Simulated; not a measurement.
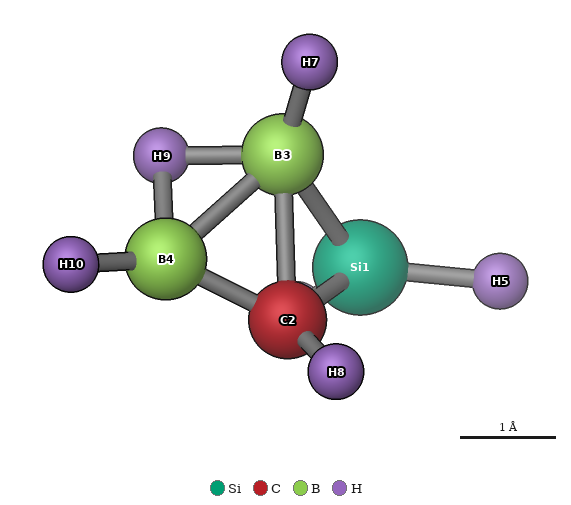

Figure 1. The structure as given in the input (ball-and-stick view, seen at a tilt; atoms are numbered from 1 in the order of the input). Bond lengths as drawn: B–B 1.73 Å, B–C 1.46 to 1.76 Å, B–H 1.18 to 1.37 Å, B–Si 1.95 Å, C–H 1.09 Å, C–Si 1.85 Å and H–Si 1.48 Å.

Single-point calculation of CH₆B₂Si

The run: single-point calculation of CH₆B₂Si. Method and program: RKS wB97M-V/def2-TZVPP.

The geometry comes from this level: PBE0-D4/def2-TZVP.

## Input file
```yaml
crystal:
  periodic: [false, false, false]
  atoms:
    - {symbol: Si, position_ang: [-1.258642, 0.056028, -0.280299]}
    - {symbol: C, position_ang: [0.435569, -0.513142, -0.762902]}
    - {symbol: B, position_ang: [0.389719, 1.020342, 0.101964]}
    - {symbol: B, position_ang: [1.395015, -0.370765, 0.321792]}
    - {symbol: H, position_ang: [-2.130334, 0.462442, -1.405441]}
    - {symbol: H, position_ang: [-1.971288, -0.772883, 0.716676]}
    - {symbol: H, position_ang: [0.843640, 2.108128, -0.065005]}
    - {symbol: H, position_ang: [0.767785, -0.714504, -1.775980]}
    - {symbol: H, position_ang: [0.821577, 0.492401, 1.221227]}
    - {symbol: H, position_ang: [2.458825, -0.707708, 0.714826]}
basis:
  gaussian: {orbitals: def2-TZVPP}
hamiltonian: {xc: {name: wB97M-V}}
```

Run as:
```bash
dft run in.yaml --threads 2 --pin off --events-out ev --progress --plain --max-ram 4352MiB
```

## Output
```
Functional definition: wB97M-V
  name "wB97M-V"
  cite "Mardirossian & Head-Gordon, J. Chem. Phys. 144, 214110 (2016) doi:10.1063/1.4952647"
  cite "Becke, J. Chem. Phys. 107, 8554 (1997) doi:10.1063/1.475007"
  cite "Vydrov & Van Voorhis, J. Chem. Phys. 133, 244103 (2010) doi:10.1063/1.3521275"
  # Of w^i u^j: cxij and so on, Table III.
  parameter omega = 0.3/bohr
  parameter cx = 0.15
  parameter cx01 = 1.007
  parameter cx10 = 0.259
  parameter css00 = 0.443
  parameter css04 = -1.437
  parameter css10 = -4.535
  parameter css20 = -3.390
  parameter css43 = 4.278
  parameter cos00 = 1.000
  parameter cos10 = 1.358
  parameter cos20 = 2.924
  parameter cos21 = -8.812
  parameter cos60 = -1.390
  parameter cos61 = 9.142
  parameter b = 6.0
  parameter c = 0.01
  gx(w, u) = 1 - cx + cx01*u + cx10*w
  gss(w, u) = css00 + css04*u^4 + css10*w + css20*w^2 + css43*w^4*u^3
  gos(w, u) = cos00 + cos10*w + (cos20 + cos21*u)*w^2 + (cos60 + cos61*u)*w^6
  exchange = spin_sum(e_x_unif_sr(omega)*gx(b97_w, b97_u_x)) + cx*exact_x_sr(omega) + exact_x_lr(omega)
  correlation = spin_sum(e_c_pw_mod_same_spin*gss(b97_w, b97_u_same))
      + integral(e_c_pw_mod_opposite_spin*gos(b97_w_opposite, b97_u_opposite)) + vv10(b, c)
1163 factors; their error is unknown
309 factors; integrals over basis functions are off by at most 9.5e-6 eV
mean field evaluation 1: about -10357.3740 eV, gradient 4.5e1 eV
mean field evaluation 2: about -10358.3645 eV, gradient 4.0e1 eV
mean field evaluation 4: about -10362.3198 eV, gradient 1.6e0 eV
mean field evaluation 8: about -10362.3338 eV, gradient 6.6e-2 eV
mean field evaluation 16: about -10362.3289 eV, gradient 1.4e-4 eV
mean field -10362.32886344 eV, -380.8085618927 hartree, gradient 4.5e-5 eV, S^2 0.000000; 0 other end points of the search recorded, 0 dependent functions left out
reference -10362.32892162 eV, -380.8085640308 hartree; 18, 18 occupied and 201, 201 virtual orbitals, 1163 factors
Total energy: -10362.32892162 eV, -380.8085640308 hartree
```

## Summary

```csv
quantity,value
outcome,converged
total energy,−10362.3289 eV
SCF solution under orbital rotations,stable
hardware,"2 threads of Intel Xeon @ 3.00GHz, 11 GiB of memory available, shared host"
wall time,9.5 s (CPU time 18 s)
peak memory,0.51 GiB
```
